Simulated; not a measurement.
# GeF (quartet): correlated methods under varied settings

What do other methods and options give for GeF (quartet) at this geometry, and how long do they take?

Computed with an electronic-structure code, Gaussian basis. Level: the settings change from run to run.

19 further runs of the same task are left out: 6 for a known fault of the program, 7 that didn't finish, 6 set aside as unsound or not needed.

## 1. The system

The geometry is a PBE0/def2-TZVP stationary point (not a proven minimum). No spin-orbit coupling is included. The filled d shell of Ge may be among the frozen orbitals whatever the setting's name suggests; the logs give the count.

2 atoms, charge 0, spin multiplicity 4.

Atoms are counted from 1 here; the program's logs count them from 0.

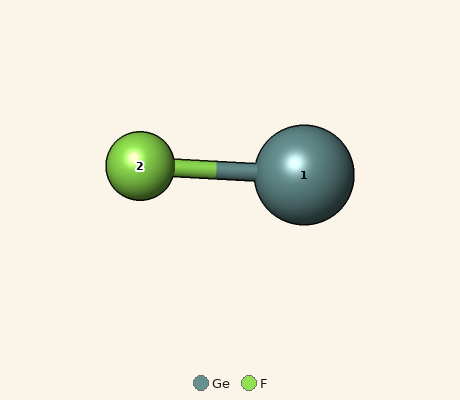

The geometry (germanium teal, fluorine green); atoms are numbered from 1 in the order of the file.

## 2. BCCD(T) on UHF/6-31G*

File in.yaml:

```yaml
crystal:
  periodic: [false, false, false]
  atoms:
    - {symbol: Ge, position_ang: [0.000000, 0.000000, 0.000000]}
    - {symbol: F, position_ang: [0.000000, 0.000000, 1.762500]}
basis:
  gaussian: {orbitals: "6-31G*"}
magnetization: {spin_polarized: true, initial_magnetization: 3}
correlation: {method: bccd_t, electrons: outside_noble_gas, diis_vectors: 4}
```

Command:

```bash
dft run in.yaml --threads 1 --pin off --events-out ev --progress --plain --max-ram 2393MiB
```

The log of the run:

```text
Functional definition: HF
  name "HF"
  cite "Fock, Z. Phys. 61, 126 (1930) doi:10.1007/BF01340294"
  parent pbe
  exchange = exact_x
  correlation = 0
435 factors; integrals over basis functions are off by at most 6.6e-4 eV
mean field evaluation 1: about -59167.2258 eV, gradient 1.1e1 eV
mean field evaluation 2: about -59167.2377 eV, gradient 1.1e1 eV
mean field evaluation 4: about -59168.5030 eV, gradient 3.5e0 eV
mean field evaluation 8: about -59168.7195 eV, gradient 4.8e-1 eV
mean field evaluation 16: about -59168.2479 eV, gradient 4.8e0 eV
mean field evaluation 32: about -59163.7707 eV, gradient 8.1e-2 eV
mean field evaluation 64: about -59164.7557 eV, gradient 1.7e1 eV
mean field evaluation 96: about -59165.1586 eV, gradient 9.7e-1 eV
mean field -59168.72809745 eV, -2174.4106515770 hartree, gradient 1.8e-6 eV, S^2 3.756828; 1 other end points of the search recorded, 0 dependent functions left out
determinant -59168.72809745 eV, -2174.4106515770 hartree, with singles and doubles -59174.57626469 eV, -2174.6255677590 hartree
determinant -59166.27908000 eV, -2174.3206518455 hartree, with singles and doubles -59171.50356537 eV, -2174.5126481418 hartree
15 core orbitals not correlated: weight in the atoms' cores, before any rotation towards them, 0.945 or more for the frozen orbitals, at most 0.054 for the correlated occupied ones
reference -59168.72809745 eV, -2174.4106515770 hartree; 7, 4 occupied and 28, 31 virtual orbitals, 435 factors
second order -5.69659666 eV of doubles, -0.00000000 eV of singles
cycle   1  -5.83518996 eV  change   -5.7e-2 eV  update   1.9e-2
cycle   2  -5.83716238 eV  change   -2.0e-3 eV  update   6.2e-3
cycle   3  -5.84136206 eV  change   -4.2e-3 eV  update   2.8e-3
cycle   4  -5.83948055 eV  change    1.9e-3 eV  update   1.5e-3
cycle   5  -5.84048158 eV  change   -1.0e-3 eV  update   7.7e-4
cycle   6  -5.84034869 eV  change    1.3e-4 eV  update   3.9e-4
cycle   7  -5.84035664 eV  change   -8.0e-6 eV  update   1.5e-4
cycle   8  -5.84041999 eV  change   -6.3e-5 eV  update   5.9e-5
cycle   9  -5.84041352 eV  change    6.5e-6 eV  update   3.3e-5
cycle  10  -5.84042514 eV  change   -1.2e-5 eV  update   1.5e-5
cycle  11  -5.84041967 eV  change    5.5e-6 eV  update   6.6e-6
perturbative correction -0.16106482 eV, -0.0059190230 hartree
Total energy: -59174.72958194 eV, -2174.6312020639 hartree
```

It took 1.8 s on 1 thread of Arm Neoverse V2, shared host.

From the report: ⟨S²⟩ of the determinant 3.757 (pure quartet: 3.75); correlation -6.0015 eV; largest double amplitude 0.05.

## 3. HF/cc-pVDZ

File in.yaml:

```yaml
crystal:
  periodic: [false, false, false]
  atoms:
    - {symbol: Ge, position_ang: [0.000000, 0.000000, 0.000000]}
    - {symbol: F, position_ang: [0.000000, 0.000000, 1.762500]}
basis:
  gaussian: {orbitals: cc-pVDZ}
magnetization: {spin_polarized: false, initial_magnetization: 3}
hamiltonian: {xc: hf}
output: {orbitals: {seedname: orbitals}}
```

Launched as before.

The log of the run:

```text
Functional definition: HF
  name "HF"
  cite "Fock, Z. Phys. 61, 126 (1930) doi:10.1007/BF01340294"
  parent pbe
  exchange = exact_x
  correlation = 0
460 factors; integrals over basis functions are off by at most 9.2e-4 eV
mean field evaluation 1: about -59174.0667 eV, gradient 2.0e1 eV
mean field evaluation 2: about -59174.0709 eV, gradient 2.0e1 eV
mean field evaluation 4: about -59175.6057 eV, gradient 3.2e0 eV
mean field evaluation 8: about -59175.6891 eV, gradient 7.3e-2 eV
mean field -59175.68919175 eV, -2174.6664670739 hartree, gradient 2.0e-5 eV, S^2 3.750000; 0 other end points of the search recorded, 0 dependent functions left out
reference -59175.68919175 eV, -2174.6664670739 hartree; 22, 19 occupied and 19, 22 virtual orbitals, 460 factors
Total energy: -59175.68919175 eV, -2174.6664670739 hartree
```

It took 0.36 s on 1 thread of Arm Neoverse V2, shared host.

## 4. BCCD on ROHF/def2-mTZVP

File in.yaml:

```yaml
crystal:
  periodic: [false, false, false]
  atoms:
    - {symbol: Ge, position_ang: [0.000000, 0.000000, 0.000000]}
    - {symbol: F, position_ang: [0.000000, 0.000000, 1.762500]}
basis:
  gaussian: {orbitals: def2-mTZVP}
magnetization: {spin_polarized: false, initial_magnetization: 3}
correlation: {method: bccd, electrons: outside_noble_gas}
```

Launched as before.

The log of the run:

```text
Functional definition: HF
  name "HF"
  cite "Fock, Z. Phys. 61, 126 (1930) doi:10.1007/BF01340294"
  parent pbe
  exchange = exact_x
  correlation = 0
484 factors; integrals over basis functions are off by at most 1.2e-3 eV
mean field evaluation 1: about -59175.9315 eV, gradient 2.2e1 eV
mean field evaluation 2: about -59175.9324 eV, gradient 2.2e1 eV
mean field evaluation 4: about -59177.5496 eV, gradient 3.1e0 eV
mean field evaluation 8: about -59177.6294 eV, gradient 1.4e-1 eV
mean field evaluation 16: about -59177.6171 eV, gradient 1.4e0 eV
mean field evaluation 32: about -59171.2997 eV, gradient 2.5e1 eV
mean field evaluation 64: about -59174.8528 eV, gradient 3.5e-3 eV
mean field -59177.62947987 eV, -2174.7377713472 hartree, gradient 3.1e-6 eV, S^2 3.750000; 1 other end points of the search recorded, 0 dependent functions left out
mean field evaluation 96: about -59177.6054 eV, gradient 1.6e0 eV
determinant -59177.62947987 eV, -2174.7377713472 hartree, with singles and doubles -59184.15442304 eV, -2174.9775585861 hartree
determinant -59174.85283364 eV, -2174.6357314804 hartree, with singles and doubles -59180.89204333 eV, -2174.8576683430 hartree
15 core orbitals not correlated: weight in the atoms' cores, before any rotation towards them, 0.953 or more for the frozen orbitals, at most 0.046 for the correlated occupied ones
reference -59177.62947987 eV, -2174.7377713472 hartree; 7, 4 occupied and 33, 36 virtual orbitals, 484 factors
second order -6.43511014 eV of doubles, -0.01893466 eV of singles
cycle   1  -6.50533237 eV  change   -4.1e-2 eV  update   1.9e-2
cycle   2  -6.50789791 eV  change   -2.6e-3 eV  update   7.5e-3
cycle   3  -6.51259598 eV  change   -4.7e-3 eV  update   3.2e-3
cycle   4  -6.50937097 eV  change    3.2e-3 eV  update   2.1e-3
cycle   5  -6.51052507 eV  change   -1.2e-3 eV  update   1.0e-3
cycle   6  -6.51070139 eV  change   -1.8e-4 eV  update   3.2e-4
cycle   7  -6.51064255 eV  change    5.9e-5 eV  update   1.4e-4
cycle   8  -6.51067909 eV  change   -3.7e-5 eV  update   5.2e-5
cycle   9  -6.51067945 eV  change   -3.6e-7 eV  update   2.1e-5
cycle  10  -6.51067191 eV  change    7.5e-6 eV  update   6.5e-6
Total energy: -59184.14015178 eV, -2174.9770341268 hartree
```

It took 1.9 s on 1 thread of Arm Neoverse V2, shared host.

From the report: correlation -6.5107 eV; largest double amplitude 0.05.

## 5. CASSCF(11,7)/cc-pVDZ

File in.yaml:

```yaml
crystal:
  periodic: [false, false, false]
  atoms:
    - {symbol: Ge, position_ang: [0.000000, 0.000000, 0.000000]}
    - {symbol: F, position_ang: [0.000000, 0.000000, 1.762500]}
basis:
  gaussian: {orbitals: cc-pVDZ}
magnetization: {spin_polarized: false, initial_magnetization: 3}
hamiltonian: {pseudopotentials: {relativity: none}}
correlation: {active_space: {window: {electrons: 11, orbitals: 7}, states: [{multiplicity: 4, weights: [1, 0.5, 0.5]}], root: 1}}
```

Same command.

The log of the run:

```text
Functional definition: HF
  name "HF"
  cite "Fock, Z. Phys. 61, 126 (1930) doi:10.1007/BF01340294"
  parent pbe
  exchange = exact_x
  correlation = 0
747 factors; integrals over basis functions are off by at most 1.1e-7 eV
mean field evaluation 1: about -59174.0458 eV, gradient 2.0e1 eV
mean field evaluation 2: about -59174.0706 eV, gradient 2.0e1 eV
mean field evaluation 4: about -59175.6038 eV, gradient 3.2e0 eV
mean field evaluation 8: about -59175.6880 eV, gradient 4.8e-1 eV
mean field evaluation 16: about -59175.6894 eV, gradient 1.0e-6 eV
mean field -59175.68940425 eV, -2174.6664748832 hartree, gradient 1.0e-6 eV, S^2 3.750000; 0 other end points of the search recorded, 0 dependent functions left out
reference -59175.68940425 eV, -2174.6664748832 hartree; 22, 19 occupied and 19, 22 virtual orbitals, 747 factors
state -59174.67657590 eV, -2174.6292541280 hartree
state -59172.72157912 eV, -2174.5574093215 hartree
state -59172.72157912 eV, -2174.5574093215 hartree
Total energy: -59172.72157912 eV, -2174.5574093215 hartree
```

Wall time 1.5 s (1 thread of Arm Neoverse V2, shared host).

From the report: 35 determinants; active occupations (of the averaged states) 2.00, 1.99, 1.74, 1.74, 1.51, 1.01, 1.01.

## 6. CCSD(T)/STO-3G

File in.yaml:

```yaml
crystal:
  periodic: [false, false, false]
  atoms:
    - {symbol: Ge, position_ang: [0.000000, 0.000000, 0.000000]}
    - {symbol: F, position_ang: [0.000000, 0.000000, 1.762500]}
basis:
  gaussian: {orbitals: STO-3G}
magnetization: {spin_polarized: false, initial_magnetization: 3}
hamiltonian: {xc: {name: PBE}}
correlation: {method: ccsd_t, electrons: outside_noble_gas, diis_vectors: 1}
accuracy: high
```

The command is unchanged.

The log of the run:

```text
Functional definition: PBE
  name "PBE"
  cite "Perdew, Burke & Ernzerhof, Phys. Rev. Lett. 77, 3865 (1996) doi:10.1103/PhysRevLett.77.3865"
  parent pbe
  parameter kappa = 0.804
  parameter beta = 0.06672455060314922
  exchange = pbe_x(kappa = kappa, mu = beta*pi^2/3)
  correlation = pbe_c(beta = beta)
297 factors; integrals over basis functions are off by at most 4.6e-9 eV
mean field evaluation 1: about -58393.9316 eV, gradient 1.7e2 eV
mean field evaluation 2: about -58393.9308 eV, gradient 1.7e2 eV
mean field evaluation 4: about -58504.5787 eV, gradient 3.0e1 eV
mean field evaluation 8: about -58516.7037 eV, gradient 3.5e1 eV
mean field evaluation 16: about -58525.0801 eV, gradient 2.3e0 eV
mean field evaluation 32: about -58523.9037 eV, gradient 1.4e1 eV
mean field evaluation 64: about -58525.2341 eV, gradient 7.3e0 eV
mean field evaluation 96: about -58505.0631 eV, gradient 4.3e1 eV
mean field -58525.62330948 eV, -2150.7769865313 hartree, gradient 7.3e-9 eV, S^2 3.750000; 7 other end points of the search recorded, 0 dependent functions left out
mean field evaluation 128: about -58493.3951 eV, gradient 7.0e0 eV
15 core orbitals not correlated, not the lowest: weight in the atoms' cores, before any rotation towards them, 0.323 or more for the frozen orbitals, at most 0.290 for the correlated occupied ones
reference -58492.12534021 eV, -2149.5459588660 hartree; 7, 4 occupied and 1, 4 virtual orbitals, 297 factors
second order -1.03602973 eV of doubles, -0.68117291 eV of singles
cycle   1  -1.40282055 eV  change    2.2e-1 eV  update   9.0e-2
cycle   2  -1.56174973 eV  change   -1.6e-1 eV  update   3.8e-2
cycle   3  -1.60282543 eV  change   -4.1e-2 eV  update   2.3e-2
cycle   4  -1.68101955 eV  change   -7.8e-2 eV  update   1.5e-2
cycle   5  -1.68635073 eV  change   -5.3e-3 eV  update   6.7e-3
cycle   6  -1.69578736 eV  change   -9.4e-3 eV  update   3.8e-3
cycle   7  -1.69282941 eV  change    3.0e-3 eV  update   2.0e-3
cycle   8  -1.69548492 eV  change   -2.7e-3 eV  update   1.2e-3
cycle   9  -1.69438617 eV  change    1.1e-3 eV  update   5.9e-4
cycle  10  -1.69515213 eV  change   -7.7e-4 eV  update   3.3e-4
cycle  11  -1.69487876 eV  change    2.7e-4 eV  update   2.0e-4
cycle  12  -1.69514843 eV  change   -2.7e-4 eV  update   1.2e-4
cycle  13  -1.69506338 eV  change    8.5e-5 eV  update   6.4e-5
cycle  14  -1.69515880 eV  change   -9.5e-5 eV  update   3.6e-5
cycle  15  -1.69513648 eV  change    2.2e-5 eV  update   2.1e-5
cycle  16  -1.69517008 eV  change   -3.4e-5 eV  update   1.3e-5
cycle  17  -1.69516356 eV  change    6.5e-6 eV  update   7.6e-6
cycle  18  -1.69517623 eV  change   -1.3e-5 eV  update   4.5e-6
cycle  19  -1.69517310 eV  change    3.1e-6 eV  update   2.4e-6
cycle  20  -1.69517664 eV  change   -3.5e-6 eV  update   1.5e-6
cycle  21  -1.69517553 eV  change    1.1e-6 eV  update   9.2e-7
cycle  22  -1.69517687 eV  change   -1.3e-6 eV  update   5.7e-7
cycle  23  -1.69517624 eV  change    6.3e-7 eV  update   3.3e-7
cycle  24  -1.69517662 eV  change   -3.8e-7 eV  update   2.1e-7
cycle  25  -1.69517647 eV  change    1.5e-7 eV  update   1.4e-7
cycle  26  -1.69517657 eV  change   -9.5e-8 eV  update   9.3e-8
cycle  27  -1.69517652 eV  change    4.7e-8 eV  update   5.3e-8
cycle  28  -1.69517658 eV  change   -6.3e-8 eV  update   2.6e-8
cycle  29  -1.69517659 eV  change   -9.6e-9 eV  update   4.4e-8
cycle  30  -1.69517658 eV  change    1.0e-8 eV  update   1.7e-8
cycle  31  -1.69517661 eV  change   -2.1e-8 eV  update   1.1e-8
cycle  32  -1.69517661 eV  change   -1.4e-9 eV  update   5.9e-9
cycle  33  -1.69517662 eV  change   -8.8e-9 eV  update   3.2e-9
cycle  34  -1.69517661 eV  change    2.3e-9 eV  update   1.6e-9
cycle  35  -1.69517661 eV  change   -1.5e-9 eV  update  9.1e-10
cycle  36  -1.69517661 eV  change    1.1e-9 eV  update  5.2e-10
perturbative correction -0.11496836 eV, -0.0042250093 hartree
Total energy: -58493.93548518 eV, -2149.6124804668 hartree
```

Run time: 3.9 s. Hardware: 1 thread of Arm Neoverse V2, shared host.

From the report: correlation -1.8101 eV; T1 0.054; largest double amplitude 0.09. The orbitals are Kohn-Sham ones, so correlation energy and T1 don't compare with those on Hartree-Fock orbitals.

## 7. BCCD(T) on UHF/cc-pVDZ

File in.yaml:

```yaml
crystal:
  periodic: [false, false, false]
  atoms:
    - {symbol: Ge, position_ang: [0.000000, 0.000000, 0.000000]}
    - {symbol: F, position_ang: [0.000000, 0.000000, 1.762500]}
basis:
  gaussian: {orbitals: cc-pVDZ}
magnetization: {spin_polarized: true, initial_magnetization: 3}
correlation: {method: bccd_t, electrons: all, diis_vectors: 4}
accuracy: high
scf: {lower_state_search: off}
```

Same command.

The log of the run:

```text
Functional definition: HF
  name "HF"
  cite "Fock, Z. Phys. 61, 126 (1930) doi:10.1007/BF01340294"
  parent pbe
  exchange = exact_x
  correlation = 0
these checks for a lower state are left out or cut short: stability, starts, cluster_reference, orbital_swaps, neighbouring_geometries, increment
748 factors; integrals over basis functions are off by at most 4.4e-9 eV
mean field evaluation 1: about -59174.3248 eV, gradient 1.1e1 eV
mean field evaluation 2: about -59174.3608 eV, gradient 1.1e1 eV
mean field evaluation 4: about -59175.5577 eV, gradient 3.3e0 eV
mean field evaluation 8: about -59175.7524 eV, gradient 5.4e-1 eV
mean field evaluation 16: about -59175.7632 eV, gradient 7.7e-7 eV
mean field -59175.76317073 eV, -2174.6691857515 hartree, gradient 2.4e-8 eV, S^2 3.757011; 0 other end points of the search recorded, 0 dependent functions left out
reference -59175.76317073 eV, -2174.6691857515 hartree; 22, 19 occupied and 19, 22 virtual orbitals, 748 factors
second order -6.76831247 eV of doubles, -0.00000000 eV of singles
cycle   1  -6.70147431 eV  change    6.7e-2 eV  update   7.8e-2
cycle   2  -6.89209983 eV  change   -1.9e-1 eV  update   2.8e-2
cycle   3  -6.95088082 eV  change   -5.9e-2 eV  update   2.1e-2
cycle   4  -6.93996882 eV  change    1.1e-2 eV  update   7.7e-3
cycle   5  -6.93658475 eV  change    3.4e-3 eV  update   3.7e-3
cycle   6  -6.93687703 eV  change   -2.9e-4 eV  update   1.6e-3
cycle   7  -6.93773065 eV  change   -8.5e-4 eV  update   8.7e-4
cycle   8  -6.93846845 eV  change   -7.4e-4 eV  update   3.1e-4
cycle   9  -6.93845745 eV  change    1.1e-5 eV  update   1.1e-4
cycle  10  -6.93853535 eV  change   -7.8e-5 eV  update   4.4e-5
cycle  11  -6.93852537 eV  change    1.0e-5 eV  update   2.1e-5
cycle  12  -6.93852954 eV  change   -4.2e-6 eV  update   1.1e-5
cycle  13  -6.93853070 eV  change   -1.2e-6 eV  update   5.2e-6
cycle  14  -6.93852929 eV  change    1.4e-6 eV  update   2.9e-6
cycle  15  -6.93853085 eV  change   -1.6e-6 eV  update   1.3e-6
cycle  16  -6.93853030 eV  change    5.5e-7 eV  update   5.6e-7
cycle  17  -6.93853062 eV  change   -3.2e-7 eV  update   2.5e-7
cycle  18  -6.93853065 eV  change   -3.4e-8 eV  update   8.6e-8
cycle  19  -6.93853067 eV  change   -1.9e-8 eV  update   4.2e-8
cycle  20  -6.93853070 eV  change   -2.7e-8 eV  update   2.4e-8
cycle  21  -6.93853007 eV  change    6.3e-7 eV  update   6.9e-8
cycle  22  -6.93853010 eV  change   -2.6e-8 eV  update   2.6e-8
cycle  23  -6.93853007 eV  change    3.4e-8 eV  update   1.2e-8
cycle  24  -6.93853006 eV  change    7.6e-9 eV  update   5.7e-9
cycle  25  -6.93853006 eV  change   -1.9e-9 eV  update   2.4e-9
perturbative correction -0.18741318 eV, -0.0068873073 hartree
Total energy: -59182.88911397 eV, -2174.9310593354 hartree
Checks for a lower state left out: stability, starts, cluster_reference, orbital_swaps, neighbouring_geometries, increment
```

It took 6.5 s on 1 thread of Arm Neoverse V2, shared host.

From the report: ⟨S²⟩ of the determinant 3.757 (pure quartet: 3.75); correlation -7.1259 eV; largest double amplitude 0.05.

## 8. The runs in one table

```
                                              level         correlated  functions  energy (eV)    time
                              BCCD(T) on UHF/6-31G*  outside noble gas         50  -59174.7296   1.8 s
                                         HF/cc-pVDZ                            41  -59175.6892  0.36 s
                            BCCD on ROHF/def2-mTZVP  outside noble gas         55  -59184.1402   1.9 s
CASSCF(11,7)/cc-pVDZ (excited root 1 of an average)                            41  -59172.7216   1.5 s
                   CCSD(T)/STO-3G (on PBE orbitals)  outside noble gas         23  -58493.9355   3.9 s
                             BCCD(T) on UHF/cc-pVDZ                all         41  -59182.8891   6.5 s
```

## 9. Summary of results

| quantity | value |
| --- | --- |
| runs | 6 |
| quickest | HF/cc-pVDZ, 0.36 s |
| slowest | BCCD(T) on UHF/cc-pVDZ, 6.5 s |

Total energies in different bases, with other cores or another treatment of relativity can't be set against each other. BCCD(T) on UHF/cc-pVDZ took 18 times as long as HF/cc-pVDZ; the jobs differ in more than the method.
